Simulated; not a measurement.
## Run report: C2H5ClMg, single-point calculation

The run: single-point calculation of C2H5ClMg. Method and program: RKS r2SCAN-D4/def2-TZVPP.

The geometry comes from this level: PBE0-D4/def2-TZVP.

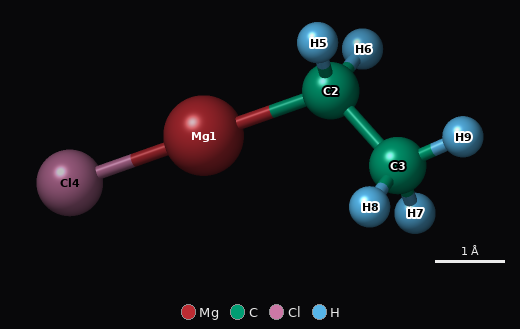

**Figure 1.** The input geometry (ball-and-stick view, seen at a tilt; atoms are numbered from 1 in the order of the input). Sticks mark near contacts. Bond lengths as drawn: Cl–Mg 2.20 Å, C–C 1.53 Å, C–H 1.09 to 1.10 Å and C–Mg 2.09 Å.

## Input file
```yaml
crystal:
  periodic: [false, false, false]
  atoms:
    - {symbol: Mg, position_ang: [-0.636364, 1.423115, -0.760166]}
    - {symbol: C, position_ang: [0.915350, 0.032007, -0.684302]}
    - {symbol: C, position_ang: [0.781724, -1.079100, 0.358623]}
    - {symbol: Cl, position_ang: [-2.270483, 2.887108, -0.839147]}
    - {symbol: H, position_ang: [1.847733, 0.586106, -0.521355]}
    - {symbol: H, position_ang: [1.015296, -0.405904, -1.684881]}
    - {symbol: H, position_ang: [-0.116578, -1.683896, 0.203492]}
    - {symbol: H, position_ang: [0.722896, -0.683487, 1.376867]}
    - {symbol: H, position_ang: [1.632795, -1.769798, 0.338620]}
basis:
  gaussian: {orbitals: def2-TZVPP}
hamiltonian: {xc: r2scan, dispersion: d4}
```

Run on 4 threads of Oxide Virtual Turin-like, 27 GiB of memory available, shared host.

Run as:
```bash
dft run in.yaml --threads 4 --pin off --events-out ev --progress --plain --max-ram 9574MiB
```

## What the program printed
```
Functional definition: r2SCAN
  name "r2SCAN"
  cite "Furness, Kaplan, Ning, Perdew & Sun, J. Phys. Chem. Lett. 11, 8208 (2020) doi:10.1021/acs.jpclett.0c02405"
  cite "Furness, Kaplan, Ning, Perdew & Sun, J. Phys. Chem. Lett. 11, 9248 (2020) doi:10.1021/acs.jpclett.0c03077"
  parent r2scan
  parameter k0 = 0.174
  parameter k1 = 0.065
  parameter a1 = 4.9479
  exchange = r2scan_x(k0 = k0, k1 = k1, a1 = a1)
  correlation = r2scan_c
1237 factors; their error is unknown
mean field evaluation 1: about -20109.9486 eV, gradient 7.2e1 eV
mean field evaluation 2: about -20076.4632 eV, gradient 1.2e2 eV
mean field evaluation 4: about -20122.6076 eV, gradient 1.0e1 eV
mean field evaluation 8: about -20122.8510 eV, gradient 2.0e-1 eV
mean field evaluation 16: about -20122.8194 eV, gradient 3.2e-4 eV
mean field -20122.81936562 eV, -739.4999719497 hartree, gradient 2.1e-5 eV, S^2 0.000000; 0 other end points of the search recorded, 0 dependent functions left out
reference -20122.81937996 eV, -739.4999724768 hartree; 23, 23 occupied and 183, 183 virtual orbitals, 1237 factors
Total energy: -20122.85380073 eV, -739.5012374165 hartree
```

## Summary

```json
{"quantity": "outcome", "value": "converged"}
{"quantity": "total energy", "value": "−20122.8538 eV"}
{"quantity": "mean-field energy", "value": "−20122.8194 eV"}
{"quantity": "dispersion energy", "value": "−0.0344 eV"}
{"quantity": "SCF solution under orbital rotations", "value": "stable"}
{"quantity": "wall time", "value": "1.9 s (CPU time 6.3 s)"}
{"quantity": "peak memory", "value": "0.47 GiB"}
```
